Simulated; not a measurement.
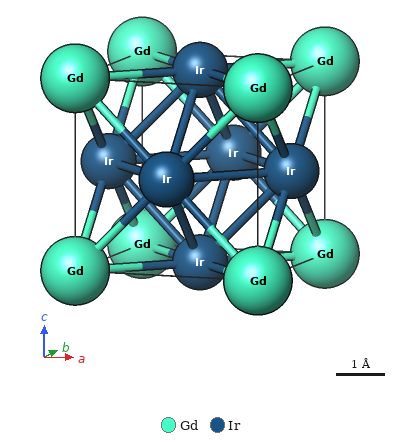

*The input geometry (ball-and-stick view of the cell of the calculation, seen slightly off an axis).*

# Run report: GdIr₃, single-point calculation

- system: GdIr₃ (Pm-3m, 4 atoms in the cell)
- method: DFT, PBE, all-electron LAPW, scalar-relativistic, no spin polarisation

The structure derives from a Materials Project entry. It belongs to a series of runs on one base structure; here: no spin polarisation, LAPW.

The input:
```yaml
crystal:
  lattice:
    - [4.0564312367, 0.0, 0.0]
    - [0.0, 4.0564312367, 0.0]
    - [0.0, 0.0, 4.0564312367]
  atoms:
    - { symbol: Gd, position: [0.0, 0.0, 0.0] }
    - { symbol: Ir, position: [0.0, 0.5, 0.5] }
    - { symbol: Ir, position: [0.5, 0.5, 0.0] }
    - { symbol: Ir, position: [0.5, 0.0, 0.5] }
kpoints:
  mp_grid: { grid: [8, 8, 8] }
scf:
  occupations: { method: fermi_dirac, width: 0.05 }
hamiltonian:
  xc: pbe
  pseudopotentials: { kind: all_electron, lapw: { basis_error: 0.001 } }
output:
  forces: true
  stress: true
  eigenvalues: false
  populations: true
  dos: { projected: true, de: 0.1, e_range: [-8, 5] }
```

Hardware: 2 threads of Intel Xeon (Sapphire Rapids), 16 GiB of memory available, shared host.

Launched with:
```bash
dft run input.yaml --threads 2 --pin off --max-ram 6144MiB --backend cpu --events-out ev --progress --plain --runs-dir out
```

Output:
```
settings of this run that can trade accuracy for cost: output.eigenvalues: false. Do not mix this run's numbers with those of runs without the same settings; the input reference describes each key
Gd: projections on atomic orbitals take those of the free atom 1s2 2s2 2p6 3s2 3p6 3d10 4s2 4p6 4d10 4f7 5s2 5p6 5d1 6s2, of charge +0.00 (hamiltonian.pseudopotentials.projection_atoms)
Ir: projections on atomic orbitals take those of the free atom 1s2 2s2 2p6 3s2 3p6 3d10 4s2 4p6 4d10 4f14 5s2 5p6 5d7 6s2, of charge +0.00 (hamiltonian.pseudopotentials.projection_atoms)
LAPW: plane waves up to 8.248 Å⁻¹, error target 1.0e-3 eV per atom; small_component_spin mean_spin; Gd in spheres of 1.461 Å, 34 of its electrons in bands, Dirac shells []; Ir in spheres of 1.407 Å, 41 of its electrons in bands, Dirac shells [] (how accurate: hamiltonian.pseudopotentials.lapw.basis_error, Limitations)
Engine: dft, x86_64-unknown-linux-gnu
Pseudopotentials: kind: all_electron
Pseudopotential: Gd, LAPW, valence charge 34, lapw/all_electron/scalar/gaussian/Gd, Koelling and Harmon's equation, gaussian nucleus
Pseudopotential: Ir, LAPW, valence charge 41, lapw/all_electron/scalar/gaussian/Ir, Koelling and Harmon's equation, gaussian nucleus
Functional definition: PBE
  parameter kappa = 0.804
  parameter beta = 0.06672455060314922
  exchange = pbe_x(kappa = kappa, mu = beta*pi^2/3)
  correlation = pbe_c(beta = beta)
Crystal: 4 atoms, lattice volume = 66.747 Å³
Basis set: ecut = 259.21729031329755 eV, 619 PW (Γ), exchange–correlation at level 2
Bands: 95, of which v1, the nominal top of the filled ones, is band 79 counted from 1 (78 counted from 0)
Symmetry: 48 space group operations
Space group: Pm-3m (ITA 221), of the structure as read, at distance tolerance 4.1e-5 Å
k-points: 35 of 512
Non-local potential: Gd, projectors of the file, none
Non-local potential: Ir, projectors of the file, none
Initial density: superposition of atomic densities (chi_scale 0.1, normalization cell, long waves kept (reshape's long-wave potential 0.00 eV rms))
Initial wavefunctions: plane waves of lowest kinetic energy (no species holds an atomic orbital)
Functional: x = pbe(κ = 0.804, μ = 0.2195149727645171), c = pbe(β = 0.06672455060314922)
iter 1 solved again at ethr=3.01e-2 eV; its pass at ethr=1.00e-1 eV (dr2=4.73e1 eV) is discarded
SCF iter   1: F=—  HF=-1761768.571490 eV  |F-HF|=—  |Δ(HF+E_count)|=         —  Δρ=1.60e-1  dr2=4.73e1  ethr=3.01e-2  ⟨swp⟩=2.0  Hψ=18680  notcnv=0
preconditioner: auto → Kerker (q_TF=auto, 3.146 Å⁻¹)  [metal: Δε(μ)=0.018 eV  Ē_g=10.195 eV  σ=0.050 eV  W_gap=0.09  n_scr=32 (ndim 8)  ℏωp=29.8 eV  f_vac=0.000  D(μ)=12.75/eV (n_scr^D=250)]
SCF iter   2: F=—  HF=-1762053.657422 eV  |F-HF|=—  |Δ(HF+E_count)|=    2.85e2  Δρ=3.48e-1  dr2=2.06e2  ethr=3.01e-2  ⟨swp⟩=3.2  Hψ=9076  notcnv=0  defer=1  recentre
SCF iter   3: F=—  HF=-1761816.252873 eV  |F-HF|=—  |Δ(HF+E_count)|=    2.37e2  Δρ=2.73e-1  dr2=1.27e2  ethr=3.01e-2  ⟨swp⟩=3.0  Hψ=9232  notcnv=0
SCF iter   4: F=—  HF=-1761766.606626 eV  |F-HF|=—  |Δ(HF+E_count)|=    4.96e1  Δρ=1.00e-1  dr2=1.89e1  ethr=3.01e-2  ⟨swp⟩=2.0  Hψ=8496  notcnv=0
SCF iter   5: F=—  HF=-1761770.994520 eV  |F-HF|=—  |Δ(HF+E_count)|=    4.39e0  Δρ=2.04e-1  dr2=7.37e1  ethr=1.20e-2  ⟨swp⟩=2.0  Hψ=8379  notcnv=0  recentre
iter 6 solved again at ethr=1.93e-4 eV; its pass at ethr=1.20e-2 eV (dr2=3.03e-1 eV) is discarded
SCF iter   6: F=—  HF=-1761765.481931 eV  |F-HF|=—  |Δ(HF+E_count)|=    5.51e0  Δρ=1.24e-2  dr2=3.03e-1  ethr=1.93e-4  ⟨swp⟩=2.0  Hψ=15278  notcnv=0
SCF iter   7: F=—  HF=-1761768.377670 eV  |F-HF|=—  |Δ(HF+E_count)|=         —  Δρ=1.61e-1  dr2=4.55e1  ethr=1.93e-4  ⟨swp⟩=2.0  Hψ=10209  notcnv=0
the basis was enlarged: its passes take 2.0 MiB over the memory plan, 2 of 2 planned eigensolver slots
SCF iter   8: F=—  HF=-1761766.960541 eV  |F-HF|=—  |Δ(HF+E_count)|=    1.42e0  Δρ=1.15e-1  dr2=2.32e1  ethr=1.93e-4  ⟨swp⟩=2.0  Hψ=9400  notcnv=0
SCF iter   9: F=—  HF=-1761765.548075 eV  |F-HF|=—  |Δ(HF+E_count)|=    1.41e0  Δρ=2.84e-2  dr2=1.39e0  ethr=1.93e-4  ⟨swp⟩=2.0  Hψ=9479  notcnv=0
SCF iter  10: F=—  HF=-1761765.440535 eV  |F-HF|=—  |Δ(HF+E_count)|=   1.08e-1  Δρ=1.41e-3  dr2=1.49e-3  ethr=1.93e-4  ⟨swp⟩=2.0  Hψ=8888  notcnv=0
SCF iter  11: F=—  HF=-1761765.443805 eV  |F-HF|=—  |Δ(HF+E_count)|=   3.27e-3  Δρ=7.04e-3  dr2=8.08e-2  ethr=9.51e-7  ⟨swp⟩=2.4  Hψ=10029  notcnv=0
SCF iter  12: F=—  HF=-1761765.436380 eV  |F-HF|=—  |Δ(HF+E_count)|=   7.42e-3  Δρ=3.74e-4  dr2=9.40e-5  ethr=9.51e-7  ⟨swp⟩=2.0  Hψ=10010  notcnv=0
SCF iter  13: F=—  HF=-1761765.436405 eV  |F-HF|=—  |Δ(HF+E_count)|=   2.49e-5  Δρ=3.24e-4  dr2=1.50e-4  ethr=5.99e-8  ⟨swp⟩=2.0  Hψ=10015  notcnv=0
SCF iter  14: F=—  HF=-1761765.436403 eV  |F-HF|=—  |Δ(HF+E_count)|=   1.92e-6  Δρ=7.77e-5  dr2=4.01e-6  ethr=5.99e-8  ⟨swp⟩=2.0  Hψ=10013  notcnv=0
SCF iter  15: F=—  HF=-1761765.436403 eV  |F-HF|=—  |Δ(HF+E_count)|=   9.41e-7  Δρ=1.35e-4  dr2=3.27e-5  ethr=2.56e-9  ⟨swp⟩=2.1  Hψ=10015  notcnv=0
SCF iter  16: F=—  HF=-1761765.436401 eV  |F-HF|=—  |Δ(HF+E_count)|=   1.49e-6  Δρ=1.03e-4  dr2=1.75e-5  ethr=2.56e-9  ⟨swp⟩=2.0  Hψ=10013  notcnv=0
SCF iter  17: F=—  HF=-1761765.436400 eV  |F-HF|=—  |Δ(HF+E_count)|=   1.20e-6  Δρ=9.76e-6  dr2=6.27e-8  ethr=2.56e-9  ⟨swp⟩=2.0  Hψ=10013  notcnv=0
SCF iter  18: F=—  HF=-1761765.436400 eV  |F-HF|=—  |Δ(HF+E_count)|=   1.21e-8  Δρ=5.30e-6  dr2=2.65e-8  ethr=3.99e-11  ⟨swp⟩=2.1  Hψ=10018  notcnv=0
SCF iter  19: F=—  HF=-1761765.436400 eV  |F-HF|=—  |Δ(HF+E_count)|=   1.07e-8  Δρ=5.70e-6  dr2=5.75e-8  ethr=1.69e-11  ⟨swp⟩=2.0  Hψ=10013  notcnv=0
SCF iter  20: F=—  HF=-1761765.436400 eV  |F-HF|=—  |Δ(HF+E_count)|=   2.56e-9  Δρ=7.01e-6  dr2=8.80e-8  ethr=1.69e-11  ⟨swp⟩=2.0  Hψ=10013  notcnv=0
iter 21 did not close the SCF: its close was put off for a basis of augmented plane waves that was refined there (scf_convergence_deferred on its scf_iter line)
SCF iter  21: F=-1761765.436400 eV  HF=-1761765.436400 eV  |F-HF|=3.73e-9  |Δ(HF+E_count)|=   4.19e-9  Δρ=9.03e-7  dr2=1.30e-9  ethr=1.69e-11  ⟨swp⟩=2.0  Hψ=10013  notcnv=0
SCF iter  22: F=—  HF=-1761765.436444 eV  |F-HF|=—  |Δ(HF+E_count)|=         —  Δρ=4.28e-7  dr2=2.86e-10  ethr=1.65e-11 (applied; sched 1.00e-12)  ⟨swp⟩=2.0  Hψ=10013  notcnv=0
the basis was enlarged: its passes take 2.4 MiB over the memory plan, 2 of 2 planned eigensolver slots
SCF iter  23: F=-1761765.436444 eV  HF=-1761765.436444 eV  |F-HF|=2.63e-8  |Δ(HF+E_count)|=   1.91e-7  Δρ=2.08e-6  dr2=8.16e-9  ethr=1.65e-11 (applied; sched 1.00e-12)  ⟨swp⟩=2.0  Hψ=10013  notcnv=0
SCF 1 converged in 23 iterations: F = -1761765.436444 eV  dr2 = 8.16e-9
```

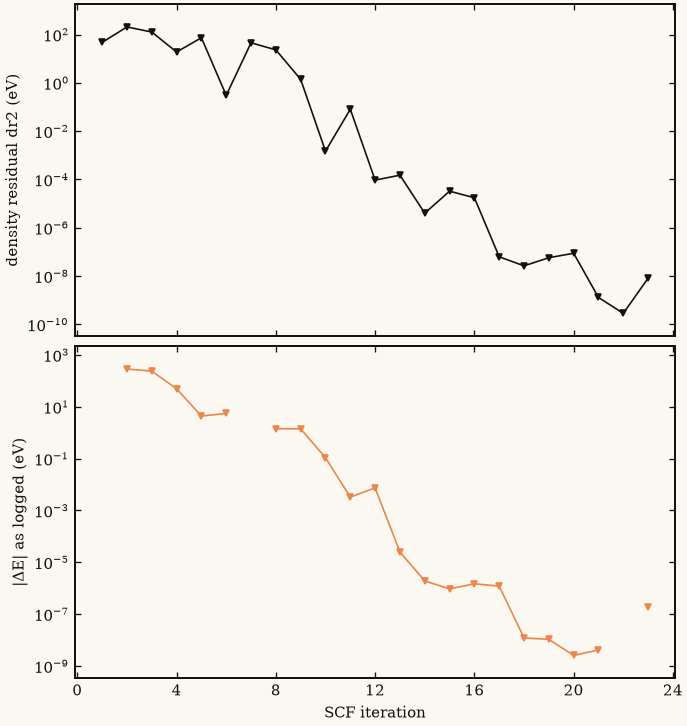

*Convergence of the self-consistent field: density residual dr2 and size of the energy change against the SCF iteration.*

The residual falls unevenly and jumps up by a factor of two or more 7 times on the way down.

```
SCF converged after 23 iterations
Free energy (F): -1761765.436444 eV
Harris-Foulkes:  -1761765.436444 eV  (|F-HF|=2.63e-8)
Internal energy: -1761765.172370 eV  (E = F + TS)
E sigma→0 (E₀):  -1761765.304407 eV
Entropy (-TS):   -0.264074 eV (-66.018 meV/atom)
Fermi energy:    26.526228 eV
--- Per-component energies (eV) ---
  E_band       = -11450.235668
  E_kinetic    = 1979836.922562
  E_xc         = -35223.083579
  E_electrostatic = -3706379.011353  (all electrons and nuclei)
  E_smearing   = -0.264074  (= −TS)
  E_closure    = 0.000000  (closes the sum)
  E_atoms      = -1761729.408444  (free atoms, spherical and without spin; not in F)
  Σ components = -1761765.436444   (vs F -1761765.436444, Δ=0.00e0)
  Basis errors (estimates in eV, not in F): energy 2.5e-4 per atom: plane waves 2.1e-4 (1.1e-4 summed), levels above the bands 1.9e-105, relativity 6.1e-8, radial functions 4.7e-5, core shells 1.6e-6; eigenvalues (radial functions only) 9.9e-7; not estimated: angular momenta, meshes, grids; target (lapw.basis_error) 1.0e-3; muffin-tin radii Gd 1.461 Å, Ir 1.407 Å
--- Forces (eV/Å), atoms counted from 1 ---
  atom   1  Gd     0.00000000    -0.00000000     0.00000000
  atom   2  Ir    -0.00000000    -0.00000000     0.00000000
  atom   3  Ir     0.00000000    -0.00000000     0.00000000
  atom   4  Ir    -0.00000000    -0.00000000     0.00000000
  max |Σ_I F_I| component: 3.07e-30 eV/Å
--- Stress (GPa, compression-positive) ---
       -4.310683       0.000000       0.000000
        0.000000      -4.310683       0.000000
        0.000000       0.000000      -4.310683
  P = ⅓ Tr σ = -4.3107 GPa (-43.107 kbar)
--- Band table (eV; the first three rows and the last of 35) ---
  k-point 0: bands = ["-258.1469", "-258.1469", "-258.1469", "-258.1469", "-258.1469", "-258.1469", "-258.1386", "-258.1386", "-258.1386", "-258.0964", "-258.0964", "-258.0964", "-258.0802", "-258.0802", "-258.0802", "-240.6589", "-240.6589", "-240.6589", "-112.1780", "-112.1780", "-112.1739", "-112.1739", "-112.1739", "-65.4039", "-65.3738", "-65.3738", "-29.8356", "-29.8356", "-29.8356", "-29.8082", "-29.8055", "-29.8055", "-29.7929", "-29.7929", "-29.7929", "-29.7918", "-29.7918", "-29.7918", "-29.7661", "-29.7661", "-29.7661", "-29.7653", "-29.7653", "-29.7653", "-29.7636", "-29.7636", "-29.7636", "-22.4266", "-22.4266", "-22.4266", "-22.2047", "-22.2047", "-22.2047", "-22.1257", "-22.1257", "-22.1257", "-14.9506", "7.0589", "7.0589", "7.0589", "18.2055", "20.9061", "20.9061", "21.1442", "21.4045", "21.4045", "21.4045", "24.5096", "24.5096", "24.5096", "26.3145", "26.3145", "26.3145", "26.3160", "26.3314", "26.3314", "26.3940", "26.3940", "26.3940", "27.4442", "27.9322", "27.9322", "27.9322", "30.1030", "30.1030", "30.1030", "31.7219", "31.7219", "34.9429", "34.9429", "34.9429", "37.3911", "37.3911", "37.3911", "38.3598"]
  k-point 1: bands = ["-258.1469", "-258.1469", "-258.1469", "-258.1469", "-258.1469", "-258.1469", "-258.1386", "-258.1386", "-258.1386", "-258.0964", "-258.0964", "-258.0964", "-258.0802", "-258.0802", "-258.0802", "-240.6589", "-240.6589", "-240.6589", "-112.1780", "-112.1780", "-112.1739", "-112.1739", "-112.1739", "-65.4029", "-65.3748", "-65.3738", "-29.8356", "-29.8356", "-29.8356", "-29.8081", "-29.8056", "-29.8055", "-29.7929", "-29.7929", "-29.7929", "-29.7919", "-29.7919", "-29.7918", "-29.7661", "-29.7660", "-29.7660", "-29.7654", "-29.7654", "-29.7653", "-29.7636", "-29.7636", "-29.7636", "-22.4205", "-22.4205", "-22.4164", "-22.2065", "-22.2065", "-22.2052", "-22.1379", "-22.1301", "-22.1301", "-14.9473", "7.0076", "7.0510", "7.0510", "18.4324", "21.0452", "21.0741", "21.2871", "21.4756", "21.5505", "21.5505", "24.3728", "24.5874", "24.5874", "26.1127", "26.1379", "26.2642", "26.2642", "26.3407", "26.3411", "26.4188", "26.4188", "26.5726", "27.2874", "27.3161", "27.3161", "27.9328", "28.8776", "30.4575", "30.4575", "31.6451", "32.3334", "34.6141", "34.6141", "34.8592", "35.7915", "38.0258", "38.0258", "38.7319"]
  k-point 2: bands = ["-258.1469", "-258.1469", "-258.1469", "-258.1469", "-258.1469", "-258.1469", "-258.1386", "-258.1386", "-258.1386", "-258.0964", "-258.0964", "-258.0964", "-258.0802", "-258.0802", "-258.0802", "-240.6589", "-240.6589", "-240.6589", "-112.1780", "-112.1780", "-112.1739", "-112.1739", "-112.1739", "-65.4001", "-65.3777", "-65.3738", "-29.8356", "-29.8356", "-29.8356", "-29.8079", "-29.8059", "-29.8055", "-29.7929", "-29.7927", "-29.7927", "-29.7920", "-29.7920", "-29.7919", "-29.7660", "-29.7660", "-29.7660", "-29.7654", "-29.7654", "-29.7653", "-29.7636", "-29.7636", "-29.7636", "-22.4043", "-22.4043", "-22.3872", "-22.2126", "-22.2126", "-22.2064", "-22.1721", "-22.1404", "-22.1404", "-14.9393", "6.8872", "7.0319", "7.0319", "19.0662", "21.3570", "21.5494", "21.6742", "21.6999", "21.9776", "21.9776", "24.0276", "24.7680", "24.7680", "25.6659", "25.7878", "25.7878", "25.8305", "26.1082", "26.3911", "26.5028", "26.5028", "26.6338", "26.6338", "26.6913", "26.9705", "27.2626", "27.9342", "30.4091", "30.4091", "31.4170", "32.4668", "34.4147", "34.6876", "34.8606", "34.8606", "38.6129", "38.6129", "38.9491"]
  k-point 34: bands = ["-258.1469", "-258.1469", "-258.1469", "-258.1469", "-258.1469", "-258.1469", "-258.1386", "-258.1386", "-258.1386", "-258.0964", "-258.0964", "-258.0964", "-258.0802", "-258.0802", "-258.0802", "-240.6589", "-240.6589", "-240.6589", "-112.1780", "-112.1780", "-112.1739", "-112.1739", "-112.1739", "-65.3838", "-65.3838", "-65.3838", "-29.8371", "-29.8371", "-29.8324", "-29.8065", "-29.8065", "-29.8065", "-29.7937", "-29.7937", "-29.7937", "-29.7910", "-29.7910", "-29.7910", "-29.7667", "-29.7667", "-29.7667", "-29.7653", "-29.7646", "-29.7646", "-29.7646", "-29.7629", "-29.7629", "-22.5537", "-22.3590", "-22.3590", "-22.3590", "-22.1792", "-22.1792", "-22.1017", "-22.1017", "-22.1017", "-14.9330", "6.9274", "6.9274", "6.9274", "20.4825", "20.4825", "20.4825", "21.8777", "23.6081", "23.6081", "23.6081", "24.4318", "24.4318", "24.4318", "25.1093", "25.1093", "25.6727", "26.3010", "26.3010", "26.3010", "26.4528", "26.4528", "26.4528", "26.9494", "27.4808", "27.4808", "27.4808", "28.8523", "28.8523", "28.8523", "30.2721", "30.2721", "30.2721", "34.1196", "34.1196", "37.9447", "37.9447", "37.9447", "39.5981"]
--- Löwdin populations: 4 sites ---
  site symbol       q [e]
     0     Gd     64.5645
     1     Ir     76.6701
     2     Ir     76.6701
     3     Ir     76.6701
  spilling = 0.001442 (of n_electrons = 295.000000)
settings of this run that can trade accuracy for cost: output.eigenvalues: false. Do not mix this run's numbers with those of runs without the same settings; the input reference describes each key
```

File populations.tsv:
```
# site	symbol	l	j	q
# orbitals = lowdin
# n_electrons = 295.000000
# spilling = 0.001442
# projection_atom_Gd: 1s2 2s2 2p6 3s2 3p6 3d10 4s2 4p6 4d10 4f7 5s2 5p6 5d1 6s2
# projection_atom_Ir: 1s2 2s2 2p6 3s2 3p6 3d10 4s2 4p6 4d10 4f14 5s2 5p6 5d7 6s2
0	Gd	0_1S	-	2.000000
0	Gd	0_2S	-	1.999985
0	Gd	0_3S	-	1.999799
0	Gd	0_4S	-	1.997810
0	Gd	0_5S	-	1.962138
0	Gd	0_6S	-	0.716849
0	Gd	1_2P	-	6.000000
0	Gd	1_3P	-	5.999999
0	Gd	1_4P	-	5.999899
0	Gd	1_5P	-	5.966976
0	Gd	2_3D	-	10.000000
0	Gd	2_4D	-	9.999928
0	Gd	2_5D	-	2.542917
0	Gd	3_4F	-	7.378201
1	Ir	0_1S	-	1.999999
1	Ir	0_2S	-	1.999976
1	Ir	0_3S	-	1.999701
1	Ir	0_4S	-	1.997088
1	Ir	0_5S	-	1.962640
1	Ir	0_6S	-	0.869882
1	Ir	1_2P	-	6.000000
1	Ir	1_3P	-	5.999997
1	Ir	1_4P	-	5.999851
1	Ir	1_5P	-	5.985744
1	Ir	2_3D	-	10.000000
1	Ir	2_4D	-	9.999972
1	Ir	2_5D	-	7.855262
1	Ir	3_4F	-	13.999947
2	Ir	0_1S	-	1.999999
2	Ir	0_2S	-	1.999976
2	Ir	0_3S	-	1.999701
2	Ir	0_4S	-	1.997088
2	Ir	0_5S	-	1.962640
2	Ir	0_6S	-	0.869882
2	Ir	1_2P	-	6.000000
2	Ir	1_3P	-	5.999997
2	Ir	1_4P	-	5.999851
2	Ir	1_5P	-	5.985744
2	Ir	2_3D	-	10.000000
2	Ir	2_4D	-	9.999972
2	Ir	2_5D	-	7.855262
2	Ir	3_4F	-	13.999947
3	Ir	0_1S	-	1.999999
3	Ir	0_2S	-	1.999976
3	Ir	0_3S	-	1.999701
3	Ir	0_4S	-	1.997088
3	Ir	0_5S	-	1.962640
3	Ir	0_6S	-	0.869882
3	Ir	1_2P	-	6.000000
3	Ir	1_3P	-	5.999997
3	Ir	1_4P	-	5.999851
3	Ir	1_5P	-	5.985744
3	Ir	2_3D	-	10.000000
3	Ir	2_4D	-	9.999972
3	Ir	2_5D	-	7.855262
3	Ir	3_4F	-	13.999947
```

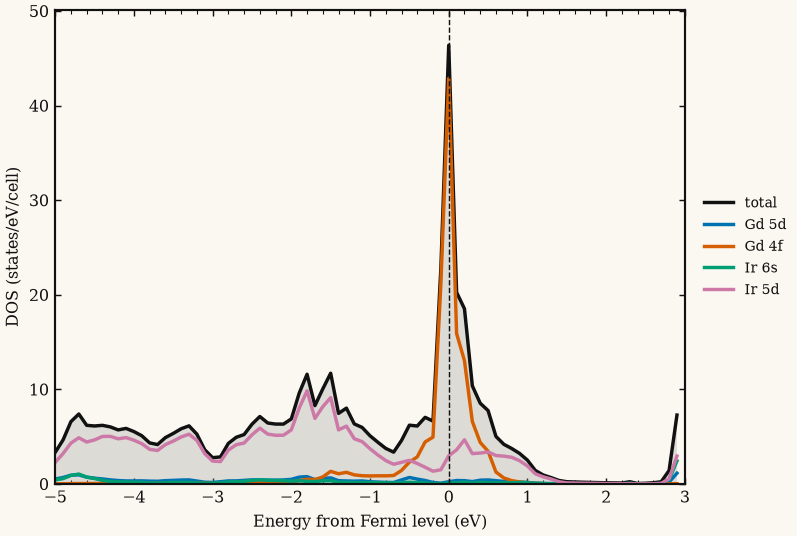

*Density of states (projected on atomic shells), with energies from the Fermi level.*

There are states at the Fermi level: a metal at this level of theory.

Results in brief:

```tsv
quantity	value
outcome	converged
space group (tolerance 0.01 Å)	Pm-3m (221)
electrons in bands (core shells apart)	157
free energy	−1761765.4364 eV
Fermi energy	26.526 eV
pressure	−4.31 GPa
electronic character	metal
largest force (length of the vector)	under 0.001 eV/Å
wall time	43 s (CPU time 84 s)
peak memory	0.76 GiB
```

The f shell of Gd is treated without spin polarisation, U or localised f states, so volume, moduli and energies can differ much from those of the real material. Spin–orbit coupling is left out, which matters for Ir.
